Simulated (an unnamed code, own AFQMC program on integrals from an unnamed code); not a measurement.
# ScNH₂F (quartet): quantum Monte Carlo beside coupled cluster as a fragment species, def2-TZVP

Aim: compute ScNH₂F (quartet) with auxiliary-field quantum Monte Carlo on the same integrals as coupled cluster, and set the energies side by side.

Program: unnamed code, Gaussian basis, and an in-house AFQMC program on its integrals; all values are calculated. Level of theory: def2-TZVP, frozen cores. These are calculated values, not measurements.

The runs, in order: PBE (unrestricted); CCSD(T) on UHF; r2SCAN (unrestricted); PBE0 (unrestricted); B3LYP (unrestricted); CCSD(T) on UHF; wB97M-V (unrestricted); B2PLYP (unrestricted); CCSD(T) on UHF; Phaseless AFQMC, CISD trial on UHF; Phaseless AFQMC, single-determinant trial on UHF.

## (1) What is computed

The geometry is a PBE0/def2-SVP stationary point (not a proven minimum).

5 atoms, charge 0, spin multiplicity 4.

Atoms are counted from 1 here; the program's logs count them from 0.

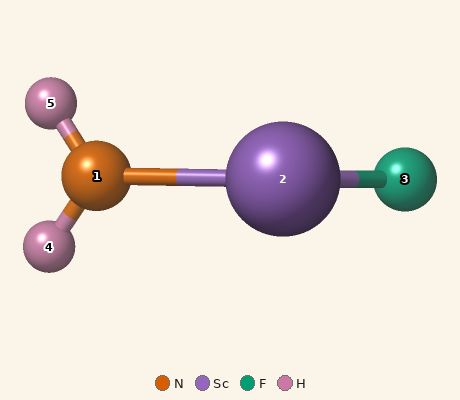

The geometry (nitrogen orange, scandium purple, fluorine teal, hydrogen pink); atoms are numbered from 1 in the order of the file.

## (2) PBE (unrestricted)

Contents of in.yaml:

```yaml
crystal:
  periodic: [false, false, false]
  atoms:
    - {symbol: N, position_ang: [-0.226103, 1.051534, 0.084591]}
    - {symbol: Sc, position_ang: [0.372817, -1.256731, 0.019893]}
    - {symbol: F, position_ang: [-0.908982, -2.331752, -0.749415]}
    - {symbol: H, position_ang: [-0.773572, 1.529023, 0.817809]}
    - {symbol: H, position_ang: [-0.075660, 1.751825, -0.658578]}
basis:
  gaussian: {orbitals: def2-TZVP}
magnetization: {spin_polarized: true, initial_magnetization: 3}
hamiltonian: {xc: {name: PBE}}
output: {orbitals: {seedname: orbitals}}
```

Launch:

```bash
dft run in.yaml --threads 1 --pin off --events-out ev --progress --plain --max-ram 5632MiB --backend cpu
```

Log:

```text
Functional definition: PBE
  name "PBE"
  cite "Perdew, Burke & Ernzerhof, Phys. Rev. Lett. 77, 3865 (1996) doi:10.1103/PhysRevLett.77.3865"
  parent pbe
  parameter kappa = 0.804
  parameter beta = 0.06672455060314922
  exchange = pbe_x(kappa = kappa, mu = beta*pi^2/3)
  correlation = pbe_c(beta = beta)
847 factors; their error is unknown
mean field evaluation 1: about -24917.7513 eV, gradient 5.0e1 eV
mean field evaluation 2: about -24865.1709 eV, gradient 1.2e2 eV
mean field evaluation 4: about -24929.2841 eV, gradient 5.8e0 eV
mean field evaluation 8: about -24929.4931 eV, gradient 1.4e-1 eV
mean field evaluation 16: about -24929.4457 eV, gradient 5.2e-3 eV
mean field evaluation 32: about -24928.3688 eV, gradient 6.4e0 eV
mean field evaluation 64: about -24929.5678 eV, gradient 1.0e0 eV
mean field evaluation 96: about -24929.4457 eV, gradient 4.4e-2 eV
mean field -24929.57348442 eV, -916.1449276805 hartree, gradient 9.7e-6 eV, S^2 3.753497; 8 other end points of the search recorded, 0 dependent functions left out
reference -24929.57354324 eV, -916.1449298421 hartree; 21, 18 occupied and 98, 101 virtual orbitals, 847 factors
Total energy: -24929.57354324 eV, -916.1449298421 hartree
```

Wall time 17 s (1 thread of AMD EPYC 7R13 (Zen 3), shared host); peak memory 3 GiB.

From the report: ⟨S²⟩ of the determinant 3.753 (pure quartet: 3.75).

## (3) CCSD(T) on UHF

Edit in.yaml of step 2 so:

```diff
@@ -11,3 +11,2 @@
 magnetization: {spin_polarized: true, initial_magnetization: 3}
-hamiltonian: {xc: {name: PBE}}
-output: {orbitals: {seedname: orbitals}}
+correlation: {method: ccsd_t, electrons: outside_noble_gas, hamiltonian_folder: ham}
```

Launch:

```bash
dft run in.yaml --threads 1 --pin off --events-out ev --progress --plain --max-ram 16896MiB --backend cuda --devices 0, --max-vram 18GiB
```

Log, cut to the lines that bear on the results:

```text
Functional definition: HF
  name "HF"
  cite "Fock, Z. Phys. 61, 126 (1930) doi:10.1007/BF01340294"
  parent pbe
[...]
946 factors; integrals over basis functions are off by at most 7.9e-4 eV
[...]
mean field -24895.83361825 eV, -914.9050104684 hartree, gradient 2.7e-7 eV, S^2 3.760531; 24 other end points of the search recorded, 0 dependent functions left out
determinant -24895.83361825 eV, -914.9050104684 hartree, with singles and doubles -24909.02811845 eV, -915.3898994074 hartree
determinant -24895.75883886 eV, -914.9022623765 hartree, with singles and doubles -24908.95193541 eV, -915.3870997322 hartree
determinant -24895.30651093 eV, -914.8856396320 hartree, with singles and doubles -24908.55674594 eV, -915.3725767873 hartree
determinant -24894.74775754 eV, -914.8651058233 hartree, with singles and doubles -24908.03913683 eV, -915.3535550030 hartree
[...]
determinant -24892.95991280 eV, -914.7994037413 hartree, with singles and doubles -24906.23842224 eV, -915.2873799627 hartree
determinant -24895.83361825 eV, -914.9050104684 hartree, with singles and doubles -24909.04591972 eV, -915.3905535921 hartree
determinant -24895.75883886 eV, -914.9022623765 hartree, with singles and doubles -24908.96607452 eV, -915.3876193350 hartree
determinant -24895.30651093 eV, -914.8856396320 hartree, with singles and doubles -24908.57377478 eV, -915.3732025856 hartree
11 core orbitals not correlated: weight in the atoms' cores, before any rotation towards them, 0.723 or more for the frozen orbitals, at most 0.279 for the correlated occupied ones
reference -24895.83361825 eV, -914.9050104684 hartree; 10, 7 occupied and 98, 101 virtual orbitals, 946 factors
second order -12.69700723 eV of doubles, -0.00000000 eV of singles
cycle   1  -13.21230126 eV  change    2.2e-7 eV  update   4.6e-6
perturbative correction -0.39811858 eV, -0.0146305881 hartree
Total energy: -24909.44403809 eV, -915.4051841722 hartree
```

It took 48 s on 1 × NVIDIA H100 80GB HBM3 with 1 thread of AMD EPYC 7R13 (Zen 3), shared host; peak host memory 3 GiB.

From the report: ⟨S²⟩ of the determinant 3.761 (pure quartet: 3.75); correlation -13.6104 eV; T1 0.019; largest double amplitude 0.03.

This run also writes the integrals to the folder ham.

## (4) r2SCAN (unrestricted)

Edit in.yaml of step 3 so:

```diff
@@ -11,2 +11,2 @@
 magnetization: {spin_polarized: true, initial_magnetization: 3}
-correlation: {method: ccsd_t, electrons: outside_noble_gas, hamiltonian_folder: ham}
+hamiltonian: {xc: {name: r2SCAN}}
```

Launch:

```bash
dft run in.yaml --threads 1 --pin off --events-out ev --progress --plain --max-ram 5632MiB --backend cpu
```

Log, cut to the lines that bear on the results:

```text
Functional definition: r2SCAN
  name "r2SCAN"
  cite "Furness, Kaplan, Ning, Perdew & Sun, J. Phys. Chem. Lett. 11, 8208 (2020) doi:10.1021/acs.jpclett.0c02405"
  cite "Furness, Kaplan, Ning, Perdew & Sun, J. Phys. Chem. Lett. 11, 9248 (2020) doi:10.1021/acs.jpclett.0c03077"
  parent r2scan
[...]
847 factors; their error is unknown
[...]
mean field -24937.27510956 eV, -916.4279571841 hartree, gradient 7.7e-6 eV, S^2 3.756498; 10 other end points of the search recorded, 0 dependent functions left out
reference -24937.27514146 eV, -916.4279583563 hartree; 21, 18 occupied and 98, 101 virtual orbitals, 847 factors
Total energy: -24937.27514146 eV, -916.4279583563 hartree
```

It took 38 s on 1 thread of AMD EPYC 7R13 (Zen 3), shared host; peak memory 3 GiB.

From the report: ⟨S²⟩ of the determinant 3.756 (pure quartet: 3.75).

## (5) PBE0 (unrestricted)

Edit in.yaml of step 4 so:

```diff
@@ -11,2 +11,3 @@
 magnetization: {spin_polarized: true, initial_magnetization: 3}
-hamiltonian: {xc: {name: r2SCAN}}
+hamiltonian: {xc: {name: PBE0}}
+output: {orbitals: {seedname: orbitals}}
```

The command is unchanged.

Log:

```text
Functional definition: PBE0
  name "PBE0"
  cite "Adamo & Barone, J. Chem. Phys. 110, 6158 (1999) doi:10.1063/1.478522"
  cite "Perdew, Burke & Ernzerhof, Phys. Rev. Lett. 77, 3865 (1996) doi:10.1103/PhysRevLett.77.3865"
  parent pbe
  parameter a = 0.25
  parameter kappa = 0.804
  parameter beta = 0.06672455060314922
  exchange = (1 - a)*pbe_x(kappa = kappa, mu = beta*pi^2/3) + a*exact_x
  correlation = pbe_c(beta = beta)
952 factors; their error is unknown
mean field evaluation 1: about -24925.3342 eV, gradient 3.7e1 eV
mean field evaluation 2: about -24918.3170 eV, gradient 6.2e1 eV
mean field evaluation 4: about -24930.3886 eV, gradient 1.7e0 eV
mean field evaluation 8: about -24930.4219 eV, gradient 1.8e-1 eV
mean field evaluation 16: about -24930.5363 eV, gradient 2.9e-3 eV
mean field evaluation 32: about -24930.5363 eV, gradient 1.9e-4 eV
mean field -24930.53631243 eV, -916.1803109572 hartree, gradient 9.4e-6 eV, S^2 3.754407; 6 other end points of the search recorded, 0 dependent functions left out
reference -24930.53635731 eV, -916.1803126065 hartree; 21, 18 occupied and 98, 101 virtual orbitals, 952 factors
Total energy: -24930.53635731 eV, -916.1803126065 hartree
```

Wall time 14 s (1 thread of AMD EPYC 7R13 (Zen 3), shared host); peak memory 3 GiB.

From the report: ⟨S²⟩ of the determinant 3.754 (pure quartet: 3.75).

## (6) B3LYP (unrestricted)

Edit in.yaml of step 5 so:

```diff
@@ -11,3 +11,2 @@
 magnetization: {spin_polarized: true, initial_magnetization: 3}
-hamiltonian: {xc: {name: PBE0}}
-output: {orbitals: {seedname: orbitals}}
+hamiltonian: {xc: {name: B3LYP}}
```

Launched as before.

Log, cut to the lines that bear on the results:

```text
Functional definition: B3LYP
  name "B3LYP"
  cite "Stephens, Devlin, Chabalowski & Frisch, J. Phys. Chem. 98, 11623 (1994) doi:10.1021/j100096a001"
  cite "Becke, Phys. Rev. A 38, 3098 (1988) doi:10.1103/PhysRevA.38.3098"
  cite "Lee, Yang & Parr, Phys. Rev. B 37, 785 (1988) doi:10.1103/PhysRevB.37.785"
  cite "Vosko, Wilk & Nusair, Can. J. Phys. 58, 1200 (1980) doi:10.1139/p80-159"
[...]
952 factors; their error is unknown
[...]
mean field -24940.66037285 eV, -916.5523633153 hartree, gradient 8.4e-6 eV, S^2 3.753615; 6 other end points of the search recorded, 0 dependent functions left out
reference -24940.66061819 eV, -916.5523723317 hartree; 21, 18 occupied and 98, 101 virtual orbitals, 952 factors
Total energy: -24940.66061819 eV, -916.5523723317 hartree
```

Run time: 14 s. Hardware: 1 thread of AMD EPYC 7R13 (Zen 3), shared host; peak memory 3 GiB.

From the report: ⟨S²⟩ of the determinant 3.754 (pure quartet: 3.75).

## (7) CCSD(T) on UHF

Edit in.yaml of step 6 so:

```diff
@@ -9,4 +9,4 @@
 basis:
-  gaussian: {orbitals: def2-TZVP}
+  gaussian: {orbitals: def2-TZVPP}
 magnetization: {spin_polarized: true, initial_magnetization: 3}
-hamiltonian: {xc: {name: B3LYP}}
+correlation: {method: ccsd_t, electrons: outside_noble_gas}
```

Launch:

```bash
dft run in.yaml --threads 1 --pin off --events-out ev --progress --plain --max-ram 16896MiB --backend cuda --devices 0, --max-vram 18GiB
```

Log, cut to the lines that bear on the results:

```text
Functional definition: HF
  name "HF"
  cite "Fock, Z. Phys. 61, 126 (1930) doi:10.1007/BF01340294"
  parent pbe
[...]
992 factors; integrals over basis functions are off by at most 6.1e-4 eV
[...]
mean field -24896.03506208 eV, -914.9124133928 hartree, gradient 2.9e-6 eV, S^2 3.760711; 26 other end points of the search recorded, 0 dependent functions left out
determinant -24896.03506208 eV, -914.9124133928 hartree, with singles and doubles -24909.45506432 eV, -915.4055893787 hartree
determinant -24895.96737671 eV, -914.9099260013 hartree, with singles and doubles -24909.38703526 eV, -915.4030893569 hartree
determinant -24895.51253981 eV, -914.8932110535 hartree, with singles and doubles -24909.03042877 eV, -915.3899843101 hartree
determinant -24894.97155102 eV, -914.8733300822 hartree, with singles and doubles -24908.51800183 eV, -915.3711529672 hartree
[...]
determinant -24892.55246103 eV, -914.7844301649 hartree, with singles and doubles -24906.13647434 eV, -915.2836334464 hartree
determinant -24896.03506208 eV, -914.9124133928 hartree, with singles and doubles -24909.45103401 eV, -915.4054412676 hartree
determinant -24895.96737671 eV, -914.9099260013 hartree, with singles and doubles -24909.38107393 eV, -915.4028702822 hartree
determinant -24895.51253981 eV, -914.8932110535 hartree, with singles and doubles -24909.03316907 eV, -915.3900850142 hartree
11 core orbitals not correlated: weight in the atoms' cores, before any rotation towards them, 0.718 or more for the frozen orbitals, at most 0.283 for the correlated occupied ones
reference -24896.03506208 eV, -914.9124133928 hartree; 10, 7 occupied and 133, 136 virtual orbitals, 992 factors
second order -12.91010465 eV of doubles, -0.00000000 eV of singles
cycle   1  -13.41597302 eV  change   -1.1e-6 eV  update   5.3e-6
perturbative correction -0.42035859 eV, -0.0154478934 hartree
Total energy: -24909.87139369 eV, -915.4208892009 hartree
```

Wall time 50 s (1 × NVIDIA H100 80GB HBM3 with 1 thread of AMD EPYC 7R13 (Zen 3), shared host); peak host memory 3 GiB.

From the report: ⟨S²⟩ of the determinant 3.761 (pure quartet: 3.75); correlation -13.8363 eV; T1 0.021; largest double amplitude 0.02.

(Part 1 of 2 ends here.)
